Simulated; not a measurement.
Run report: CoO, geometry relaxation (part 1 of 3)

The run: geometry relaxation of CoO (slab, 16 atoms in the cell). Method and program: DFT PBE, scalar-relativistic, plane waves, PAW, spin-polarised.

The structure derives from a Materials Project entry. The input holds or restrains some coordinates. Forces given for the steps count only the free coordinates. It belongs to a series of runs on one base structure; here: clean surface, atoms relaxed. Figures and captions count atoms from 1; the log counts them from 0 in places.

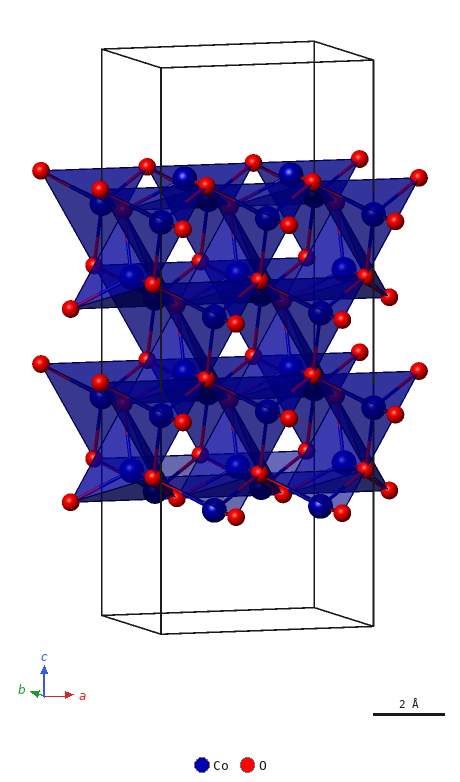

*The input geometry (polyhedral view of the 2 × 1 repeat of the cell, with the vacuum cut short, seen slightly off an axis; polyhedra are completed across the faces of the cell). An atom can appear more than once, as a periodic image.*

Input file
```yaml
crystal:
  lattice:
    - [3.19764574, 0.0, 0.0]
    - [0.0, 5.22870971, 0.0]
    - [0.0, 0.0, 26.2308082665]
  atoms:
    - { symbol: Co, position: [0.5, 0.99652586, 0.3240464386], spin: -3.0 }
    - { symbol: O, position: [0.5, 0.62839115, 0.3240464386] }
    - { symbol: Co, position: [0.0, 0.49663759, 0.3592371509], spin: 3.0 }
    - { symbol: O, position: [0.0, 0.1284444, 0.3592371509] }
    - { symbol: Co, position: [0.0, 0.99652586, 0.4296185754], spin: -3.0 }
    - { symbol: O, position: [0.0, 0.62839115, 0.4296185754] }
    - { symbol: Co, position: [0.5, 0.49663759, 0.4648092877], spin: 3.0 }
    - { symbol: O, position: [0.5, 0.1284444, 0.4648092877] }
    - { symbol: Co, position: [0.5, 0.99652586, 0.5351907123], spin: -3.0 }
    - { symbol: O, position: [0.5, 0.62839115, 0.5351907123] }
    - { symbol: Co, position: [0.0, 0.49663759, 0.5703814246], spin: 3.0 }
    - { symbol: O, position: [0.0, 0.1284444, 0.5703814246] }
    - { symbol: Co, position: [0.0, 0.99652586, 0.6407628491], spin: -3.0 }
    - { symbol: O, position: [0.0, 0.62839115, 0.6407628491] }
    - { symbol: Co, position: [0.5, 0.49663759, 0.6759535614], spin: 3.0 }
    - { symbol: O, position: [0.5, 0.1284444, 0.6759535614] }
basis:
  ecutwfc: 420.0
  fft_grid_basis: typed
kpoints:
  mp_grid: { grid: [8, 5, 1] }
hamiltonian:
  xc: pbe
  pseudopotentials: { kind: paw }
scf:
  occupations: { method: gaussian, width: 0.05 }
output:
  forces: true
  eigenvalues: true
  populations: true
efield:
  axis: 3
  dipole_correction: true
  ramp_width: 0.04
magnetization:
  spin_polarized: true
relax:
  adjacent_minimum: "off"
  f_tol: 0.04
  max_steps: 40
  constraints: [{ sites: [0, 1, 2, 3, 4, 5, 6, 7] }]
```

Run on 4 threads of Arm Neoverse V1, 24 GiB of memory available, shared host.

Command:
```bash
dft run input.yaml --threads 4 --pin off --max-ram 8847MiB --backend cpu --events-out ev --progress --plain --runs-dir out
```

The program's output
```
Engine: dft, aarch64-unknown-linux-gnu
Pseudopotentials: kind: paw
Pseudopotential: Co, paw, valence charge 17, recommended cutoff 420 eV (normal), Co.paw
Pseudopotential: O, paw, valence charge 6, recommended cutoff 420 eV (normal), O.paw
Functional definition: PBE
  parameter kappa = 0.804
  parameter beta = 0.06672455060314922
  exchange = pbe_x(kappa = kappa, mu = beta*pi^2/3)
  correlation = pbe_c(beta = beta)
Crystal: 16 atoms, lattice volume = 438.568 Å³
Basis set: ecut = 420 eV, 8605 PW (Γ), exchange–correlation on 48×72×360 points (8 copies of the dense FFT grid, shifted against one another)
Bands: 125, of which v1, the nominal top of the filled ones, is band 92 counted from 1 (91 counted from 0)
Symmetry: 2 space group operations
k-points: 15 of 40 (time reversal used)
Non-local potential: Co, projectors of the file, l = 0: 3, l = 1: 2, l = 2: 3, l = 3: 1
Non-local potential: O, projectors of the file, l = 0: 2, l = 1: 2, l = 2: 1
PAW form: soft (Blöchl's): semilocal exchange-correlation on the pseudo side does not see the compensation charge
PAW one-centre angular grid: Co, 590 points (default); XC on 64 Gauss nodes
PAW one-centre angular grid: O, 110 points (default); XC on 64 Gauss nodes
Initial density: superposition of atomic densities (neutral atoms: chi_scale 0, normalization atom)
Starting moments: Σ|m| = 24 μB on 8 of 16 sites
Initial wavefunctions: pseudopotential atomic-orbital guess
Functional: x = pbe(κ = 0.804, μ = 0.2195149727645171), c = pbe(β = 0.06672455060314922)
SCF iter   1: F=—  HF=-45542.088754 eV  |F-HF|=—  |Δ(HF+E_count)|=         —  Δρ=5.01e-2 (↑5.01e-2 ↓5.01e-2)  dr2=4.34e1  dr2_m=8.39e-1  M=0.001 μB ∫|m|=22.991 μB  β_m=0.30  ethr=3.10e-3  p=0.000 e·Å  D=1.95e-14 V/Å  ΔV_dip=-0.00 eV  dr2_dipole=5.09e-9  V_vac-E_F(+/−)=5.91/5.91 eV  ⟨swp⟩=6.7  Hψ=15815  notcnv=0  defer=97
Mixer restart at iter 1: flushing history
efield: sawtooth ramp at fractional position 0.9800 (placed from the atoms, in the widest stretch of the axis that holds none; the zero of the levels goes with the place), width 0.0400; the density the first Hamiltonian is built on has a dipole p = 0.000 e·Å; the dipole correction subtracts the counter field D = 1.95e-14 V/Å, which shifts the + side's vacuum level by -0.00 eV against the − side's; the planar-averaged density in the ramp window peaks in size at 7.5e-7 e/Å³
preconditioner: auto → LDOS  [metal: Δε(μ)=0.010 eV  Ē_g=10.996 eV  σ=0.050 eV  W_gap=0.11  n_scr=94 (ndim 8)  ℏωp=19.4 eV  f_vac=0.540  D(μ)=42.68/eV (n_scr^D=544)]
spin=Collinear: LDOS preconditioning applied to the charge; magnetization (m = ρ↑ − ρ↓) channel mixes plain (no charge-response kernel on spin).
SCF iter   2: F=—  HF=-45539.728383 eV  |F-HF|=—  |Δ(HF+E_count)|=    2.36e0  Δρ=3.79e-2 (↑3.79e-2 ↓3.79e-2)  dr2=2.37e1  dr2_m=5.46e-1  M=0.000 μB ∫|m|=22.546 μB  β_m=0.53  ethr=3.10e-3  p=-0.000 e·Å  D=-5.28e-5 V/Å  ΔV_dip=0.00 eV  dr2_dipole=9.24e-8  V_vac-E_F(+/−)=5.24/5.24 eV  ⟨swp⟩=2.1  Hψ=6025  notcnv=0  defer=668
density mixer auto → msr1: a metal under ldos (density of states about μ 2.88 of a free-electron gas's, 94 screened modes)
SCF iter   3: F=—  HF=-45536.868679 eV  |F-HF|=—  |Δ(HF+E_count)|=    2.86e0  Δρ=1.60e-2 (↑1.60e-2 ↓1.60e-2)  dr2=1.77e0  dr2_m=6.37e-1  M=-0.000 μB ∫|m|=21.255 μB  β_m=0.69  ethr=3.10e-3  p=-0.000 e·Å  D=-7.48e-5 V/Å  ΔV_dip=0.00 eV  dr2_dipole=1.42e-6  V_vac-E_F(+/−)=4.48/4.48 eV  ⟨swp⟩=2.0  Hψ=5850  notcnv=0  defer=668
SCF iter   4: F=—  HF=-45537.395878 eV  |F-HF|=—  |Δ(HF+E_count)|=   5.27e-1  Δρ=8.53e-3 (↑8.53e-3 ↓8.52e-3)  dr2=1.37e-1  dr2_m=2.40e-1  M=-0.001 μB ∫|m|=20.381 μB  β_m=0.85  ethr=9.64e-4  p=-0.000 e·Å  D=-3.71e-5 V/Å  ΔV_dip=0.00 eV  dr2_dipole=4.00e-8  V_vac-E_F(+/−)=4.39/4.39 eV  ⟨swp⟩=2.1  Hψ=5612  notcnv=0  defer=756
SCF iter   5: F=—  HF=-45537.541548 eV  |F-HF|=—  |Δ(HF+E_count)|=         —  Δρ=3.67e-3 (↑3.67e-3 ↓3.67e-3)  dr2=3.37e-2  dr2_m=4.26e-2  M=-0.001 μB ∫|m|=19.965 μB  β_m=0.85  ethr=7.43e-5  p=-0.000 e·Å  D=-1.02e-5 V/Å  ΔV_dip=0.00 eV  dr2_dipole=7.37e-8  V_vac-E_F(+/−)=4.48/4.48 eV  ⟨swp⟩=2.1  Hψ=5966  notcnv=0  defer=756
SCF iter   6: F=—  HF=-45537.544306 eV  |F-HF|=—  |Δ(HF+E_count)|=   2.76e-3  Δρ=1.22e-3 (↑1.22e-3 ↓1.22e-3)  dr2=1.10e-2  dr2_m=1.72e-3  M=-0.001 μB ∫|m|=19.913 μB  β_m=0.85  ethr=1.83e-5  p=-0.000 e·Å  D=-2.23e-5 V/Å  ΔV_dip=0.00 eV  dr2_dipole=1.34e-9  V_vac-E_F(+/−)=4.51/4.51 eV  ⟨swp⟩=2.0  Hψ=6692  notcnv=0  defer=756
SCF iter   7: F=—  HF=-45537.547651 eV  |F-HF|=—  |Δ(HF+E_count)|=   3.35e-3  Δρ=9.82e-4 (↑9.81e-4 ↓9.82e-4)  dr2=7.00e-3  dr2_m=9.22e-4  M=-0.001 μB ∫|m|=19.917 μB  β_m=0.79  ethr=5.96e-6  p=-0.000 e·Å  D=-1.19e-5 V/Å  ΔV_dip=0.00 eV  dr2_dipole=8.31e-9  V_vac-E_F(+/−)=4.44/4.44 eV  ⟨swp⟩=2.1  Hψ=7194  notcnv=0  defer=758
SCF iter   8: F=—  HF=-45537.547150 eV  |F-HF|=—  |Δ(HF+E_count)|=   5.01e-4  Δρ=4.45e-4 (↑4.45e-4 ↓4.45e-4)  dr2=8.38e-4  dr2_m=4.69e-4  M=-0.001 μB ∫|m|=19.911 μB  β_m=0.90  ethr=3.80e-6  p=-0.000 e·Å  D=-1.46e-5 V/Å  ΔV_dip=0.00 eV  dr2_dipole=6.31e-10  V_vac-E_F(+/−)=4.47/4.47 eV  ⟨swp⟩=2.0  Hψ=5768  notcnv=0  defer=756
SCF iter   9: F=—  HF=-45537.548254 eV  |F-HF|=—  |Δ(HF+E_count)|=   1.10e-3  Δρ=3.48e-4 (↑3.47e-4 ↓3.48e-4)  dr2=4.76e-4  dr2_m=2.08e-4  M=-0.001 μB ∫|m|=19.911 μB  β_m=0.95  ethr=4.55e-7  p=-0.000 e·Å  D=-1.44e-5 V/Å  ΔV_dip=0.00 eV  dr2_dipole=6.66e-11  V_vac-E_F(+/−)=4.46/4.46 eV  ⟨swp⟩=2.0  Hψ=6422  notcnv=0  defer=758
SCF iter  10: F=—  HF=-45537.549087 eV  |F-HF|=—  |Δ(HF+E_count)|=   8.33e-4  Δρ=2.57e-4 (↑2.57e-4 ↓2.57e-4)  dr2=3.02e-4  dr2_m=1.33e-4  M=-0.001 μB ∫|m|=19.913 μB  β_m=0.97  ethr=2.59e-7  p=-0.000 e·Å  D=-1.32e-5 V/Å  ΔV_dip=0.00 eV  dr2_dipole=2.94e-10  V_vac-E_F(+/−)=4.45/4.45 eV  ⟨swp⟩=2.0  Hψ=6426  notcnv=0  defer=756
SCF iter  11: F=—  HF=-45537.549802 eV  |F-HF|=—  |Δ(HF+E_count)|=   7.15e-4  Δρ=2.49e-4 (↑2.48e-4 ↓2.49e-4)  dr2=3.48e-4  dr2_m=8.87e-5  M=-0.001 μB ∫|m|=19.920 μB  β_m=0.99  ethr=1.64e-7  p=-0.000 e·Å  D=-1.36e-5 V/Å  ΔV_dip=0.00 eV  dr2_dipole=8.54e-10  V_vac-E_F(+/−)=4.45/4.45 eV  ⟨swp⟩=2.1  Hψ=6504  notcnv=0  defer=758
SCF iter  12: F=—  HF=-45537.550044 eV  |F-HF|=—  |Δ(HF+E_count)|=   2.42e-4  Δρ=2.21e-4 (↑2.21e-4 ↓2.21e-4)  dr2=2.80e-4  dr2_m=6.15e-5  M=-0.001 μB ∫|m|=19.926 μB  β_m=0.33  ethr=1.64e-7  p=-0.000 e·Å  D=-1.17e-5 V/Å  ΔV_dip=0.00 eV  dr2_dipole=2.71e-11  V_vac-E_F(+/−)=4.45/4.45 eV  ⟨swp⟩=2.0  Hψ=6468  notcnv=0  defer=754
SCF iter  13: F=—  HF=-45537.550164 eV  |F-HF|=—  |Δ(HF+E_count)|=   1.20e-4  Δρ=1.16e-4 (↑1.16e-4 ↓1.16e-4)  dr2=2.68e-5  dr2_m=3.22e-5  M=-0.001 μB ∫|m|=19.930 μB  β_m=0.57  ethr=1.52e-7  p=-0.000 e·Å  D=-1.14e-5 V/Å  ΔV_dip=0.00 eV  dr2_dipole=6.35e-10  V_vac-E_F(+/−)=4.45/4.45 eV  ⟨swp⟩=2.0  Hψ=6424  notcnv=0  defer=756
SCF iter  14: F=—  HF=-45537.550403 eV  |F-HF|=—  |Δ(HF+E_count)|=   2.39e-4  Δρ=5.75e-5 (↑5.73e-5 ↓5.75e-5)  dr2=1.28e-5  dr2_m=6.98e-6  M=-0.001 μB ∫|m|=19.940 μB  β_m=0.88  ethr=1.46e-8  p=-0.000 e·Å  D=-9.26e-6 V/Å  ΔV_dip=0.00 eV  dr2_dipole=1.59e-10  V_vac-E_F(+/−)=4.44/4.44 eV  ⟨swp⟩=3.0  Hψ=8946  notcnv=0  defer=756
SCF iter  15: F=-45537.550430 eV  HF=-45537.550436 eV  |F-HF|=6.19e-6  |Δ(HF+E_count)|=   3.30e-5  Δρ=4.38e-5 (↑4.34e-5 ↓4.38e-5)  dr2=1.21e-5  dr2_m=3.25e-6  M=-0.001 μB ∫|m|=19.942 μB  ethr=6.97e-9  p=-0.000 e·Å  D=-8.41e-6 V/Å  ΔV_dip=0.00 eV  dr2_dipole=3.96e-11  V_vac-E_F(+/−)=4.44/4.44 eV  ⟨swp⟩=11.9  Hψ=21943  notcnv=0
SCF 1 converged in 15 iterations: F = -45537.550430 eV  dr2 = 1.21e-5
  greatest PAW one-centre occupation: 1.003 electrons in one spin orbital (limit 2), on the Co atom at site 14 (counted from 0), in its partial waves of l = 1
relax step   1: F+E_penalty+E_count = -45537.55042963 eV  Δ(F+E_penalty+E_count) = +0.000e0 eV  max|allowed force component| = 1.336e0 eV/Å  Δτ_max = 0.0000 Å  (15 SCF iters, dr2 threshold 4.00e-5 eV, accepted)
Initial density: handed on by an earlier stage of this run
Starting moments: Σ|m| = 24 μB on 8 of 16 sites; this step starts from the density that it was given
Initial wavefunctions: those handed on with the density
iter 1 solved again at ethr=1.63e-4 eV; its pass at ethr=3.10e-3 eV (dr2=3.00e-1 eV) is discarded
SCF iter   1: F=—  HF=-45537.672694 eV  |F-HF|=—  |Δ(HF+E_count)|=         —  Δρ=9.42e-3 (↑5.02e-3 ↓9.42e-3)  dr2=2.96e-1  dr2_m=1.17e-1  M=0.075 μB ∫|m|=19.879 μB  β_m=0.30  ethr=1.63e-4  p=-0.000 e·Å  D=-8.79e-6 V/Å  ΔV_dip=0.00 eV  dr2_dipole=7.58e-2  V_vac-E_F(+/−)=4.41/4.41 eV  ⟨swp⟩=1.1  Hψ=11997  notcnv=0  defer=727
efield: sawtooth ramp at fractional position 0.9800 (handed on by an earlier solve), width 0.0400; the density the first Hamiltonian is built on has a dipole p = -0.000 e·Å; the dipole correction subtracts the counter field D = -8.79e-6 V/Å, which shifts the + side's vacuum level by +0.00 eV against the − side's; the planar-averaged density in the ramp window peaks in size at 3.8e-6 e/Å³
preconditioner: auto → LDOS  [metal: Δε(μ)=0.003 eV  Ē_g=9.966 eV  σ=0.050 eV  W_gap=0.03  n_scr=94 (ndim 8)  ℏωp=19.4 eV  f_vac=0.559  D(μ)=13.70/eV (n_scr^D=94)]
spin=Collinear: LDOS preconditioning applied to the charge; magnetization (m = ρ↑ − ρ↓) channel mixes plain (no charge-response kernel on spin).
SCF iter   2: F=—  HF=-45537.709262 eV  |F-HF|=—  |Δ(HF+E_count)|=   3.66e-2  Δρ=6.31e-3 (↑3.60e-3 ↓6.31e-3)  dr2=1.07e-1  dr2_m=5.88e-2  M=0.042 μB ∫|m|=19.869 μB  β_m=0.59  ethr=1.61e-4  p=0.003 e·Å  D=1.05e-3 V/Å  ΔV_dip=-0.03 eV  dr2_dipole=2.67e-2  V_vac-E_F(+/−)=4.39/4.42 eV  ⟨swp⟩=1.6  Hψ=3838  notcnv=0  defer=742
density mixer auto → msr1: a metal under ldos (density of states about μ 2.37 of a free-electron gas's, 94 screened modes)
SCF iter   3: F=—  HF=-45537.763606 eV  |F-HF|=—  |Δ(HF+E_count)|=         —  Δρ=1.05e-3 (↑7.27e-4 ↓1.05e-3)  dr2=1.64e-3  dr2_m=2.30e-3  M=-0.004 μB ∫|m|=19.856 μB  β_m=0.59  ethr=5.81e-5  p=-0.003 e·Å  D=-1.20e-3 V/Å  ΔV_dip=0.03 eV  dr2_dipole=1.03e-4  V_vac-E_F(+/−)=4.47/4.43 eV  ⟨swp⟩=2.1  Hψ=6464  notcnv=0  defer=748
Mixer restart at iter 3: flushing history
SCF iter   4: F=—  HF=-45537.765917 eV  |F-HF|=—  |Δ(HF+E_count)|=   2.31e-3  Δρ=5.64e-4 (↑3.39e-4 ↓5.64e-4)  dr2=4.20e-4  dr2_m=6.14e-4  M=-0.008 μB ∫|m|=19.856 μB  β_m=0.79  ethr=8.93e-7  p=-0.003 e·Å  D=-1.44e-3 V/Å  ΔV_dip=0.04 eV  dr2_dipole=3.51e-6  V_vac-E_F(+/−)=4.47/4.44 eV  ⟨swp⟩=2.4  Hψ=6471  notcnv=0  defer=747
SCF iter   5: F=—  HF=-45537.767112 eV  |F-HF|=—  |Δ(HF+E_count)|=   1.20e-3  Δρ=3.61e-4 (↑2.17e-4 ↓3.61e-4)  dr2=5.87e-4  dr2_m=7.90e-5  M=-0.007 μB ∫|m|=19.857 μB  β_m=0.78  ethr=2.28e-7  p=-0.005 e·Å  D=-2.08e-3 V/Å  ΔV_dip=0.05 eV  dr2_dipole=2.84e-6  V_vac-E_F(+/−)=4.49/4.44 eV  ⟨swp⟩=2.3  Hψ=6511  notcnv=0  defer=748
SCF iter   6: F=—  HF=-45537.767097 eV  |F-HF|=—  |Δ(HF+E_count)|=   1.53e-5  Δρ=1.56e-4 (↑7.74e-5 ↓1.56e-4)  dr2=3.36e-5  dr2_m=3.76e-5  M=-0.009 μB ∫|m|=19.859 μB  β_m=0.89  ethr=2.28e-7  p=-0.005 e·Å  D=-2.26e-3 V/Å  ΔV_dip=0.06 eV  dr2_dipole=1.86e-6  V_vac-E_F(+/−)=4.50/4.44 eV  ⟨swp⟩=2.0  Hψ=6449  notcnv=0  defer=747
SCF iter   7: F=—  HF=-45537.767183 eV  |F-HF|=—  |Δ(HF+E_count)|=   8.65e-5  Δρ=1.11e-4 (↑5.52e-5 ↓1.11e-4)  dr2=7.20e-5  dr2_m=1.01e-5  M=-0.008 μB ∫|m|=19.861 μB  β_m=0.90  ethr=1.82e-8  p=-0.005 e·Å  D=-2.10e-3 V/Å  ΔV_dip=0.06 eV  dr2_dipole=1.15e-6  V_vac-E_F(+/−)=4.49/4.44 eV  ⟨swp⟩=2.9  Hψ=6606  notcnv=0  defer=747
SCF iter   8: F=—  HF=-45537.767187 eV  |F-HF|=—  |Δ(HF+E_count)|=   4.00e-6  Δρ=5.12e-5 (↑2.79e-5 ↓5.12e-5)  dr2=1.76e-5  dr2_m=1.73e-6  M=-0.007 μB ∫|m|=19.862 μB  β_m=0.95  ethr=1.82e-8  p=-0.006 e·Å  D=-2.36e-3 V/Å  ΔV_dip=0.06 eV  dr2_dipole=4.17e-6  V_vac-E_F(+/−)=4.50/4.44 eV  ⟨swp⟩=2.0  Hψ=6470  notcnv=0  defer=747
SCF iter   9: F=—  HF=-45537.767201 eV  |F-HF|=—  |Δ(HF+E_count)|=   1.37e-5  Δρ=1.13e-4 (↑5.05e-5 ↓1.13e-4)  dr2=1.10e-4  dr2_m=1.18e-5  M=-0.005 μB ∫|m|=19.864 μB  β_m=0.84  ethr=9.54e-9  p=-0.006 e·Å  D=-2.33e-3 V/Å  ΔV_dip=0.06 eV  dr2_dipole=2.80e-5  V_vac-E_F(+/−)=4.50/4.44 eV  ⟨swp⟩=2.0  Hψ=6421  notcnv=0  defer=747
SCF iter  10: F=-45537.767199 eV  HF=-45537.767201 eV  |F-HF|=1.26e-6  |Δ(HF+E_count)|=   3.82e-7  Δρ=1.50e-5 (↑8.41e-6 ↓1.50e-5)  dr2=1.69e-6  dr2_m=2.27e-7  M=-0.007 μB ∫|m|=19.863 μB  ethr=9.54e-9  p=-0.006 e·Å  D=-2.32e-3 V/Å  ΔV_dip=0.06 eV  dr2_dipole=2.58e-7  V_vac-E_F(+/−)=4.50/4.44 eV  ⟨swp⟩=10.7  Hψ=17970  notcnv=0
SCF 2 converged in 10 iterations: F = -45537.767199 eV  dr2 = 1.69e-6
[... from here on the iterations of each SCF are left out, up to the last one ...]
relax step   2: F+E_penalty+E_count = -45537.76719930 eV  Δ(F+E_penalty+E_count) = -2.168e-1 eV  max|allowed force component| = 1.039e0 eV/Å  Δτ_max = 0.1422 Å  (10 SCF iters, dr2 threshold 1.00e-4 eV, accepted)
[... from here on the SCF iterations and repeated set-up lines of each step are left out, up to the last step ...]
SCF 3 converged in 10 iterations: F = -45538.043714 eV  dr2 = 2.27e-5
relax step   3: F+E_penalty+E_count = -45538.04371381 eV  Δ(F+E_penalty+E_count) = -2.765e-1 eV  max|allowed force component| = 7.957e-1 eV/Å  Δτ_max = 0.1947 Å  (10 SCF iters, dr2 threshold 6.74e-5 eV, accepted)
SCF 4 converged in 9 iterations: F = -45538.168021 eV  dr2 = 3.06e-5
relax step   4: F+E_penalty+E_count = -45538.16802117 eV  Δ(F+E_penalty+E_count) = -1.243e-1 eV  max|allowed force component| = 3.772e-1 eV/Å  Δτ_max = 0.1950 Å  (9 SCF iters, dr2 threshold 1.00e-4 eV, accepted)
SCF 5 converged in 10 iterations: F = -45538.242370 eV  dr2 = 1.40e-5
relax step   5: F+E_penalty+E_count = -45538.24236960 eV  Δ(F+E_penalty+E_count) = -7.435e-2 eV  max|allowed force component| = 1.979e-1 eV/Å  Δτ_max = 0.1924 Å  (10 SCF iters, dr2 threshold 3.20e-5 eV, accepted)
SCF 6 converged in 10 iterations: F = -45538.260251 eV  dr2 = 3.75e-6
relax step   6: F+E_penalty+E_count = -45538.26025117 eV  Δ(F+E_penalty+E_count) = -1.788e-2 eV  max|allowed force component| = 4.231e-1 eV/Å  Δτ_max = 0.1194 Å  (10 SCF iters, dr2 threshold 8.80e-6 eV, accepted)
SCF 7 converged in 7 iterations: F = -45538.278826 eV  dr2 = 3.65e-5
relax step   7: F+E_penalty+E_count = -45538.27882558 eV  Δ(F+E_penalty+E_count) = -1.857e-2 eV  max|allowed force component| = 9.635e-2 eV/Å  Δτ_max = 0.0521 Å  (7 SCF iters, dr2 threshold 4.93e-5 eV, accepted)
SCF 8 converged in 12 iterations: F = -45538.280719 eV  dr2 = 4.17e-8
relax step   8: F+E_penalty+E_count = -45538.28071900 eV  Δ(F+E_penalty+E_count) = -1.893e-3 eV  max|allowed force component| = 4.470e-2 eV/Å  Δτ_max = 0.0275 Å  (12 SCF iters, accepted)
```

The PBE relaxation behind this (16 atoms in its input) took 13 min on 4 threads of Arm Neoverse V1. The machine was shared, and the program was a development build.
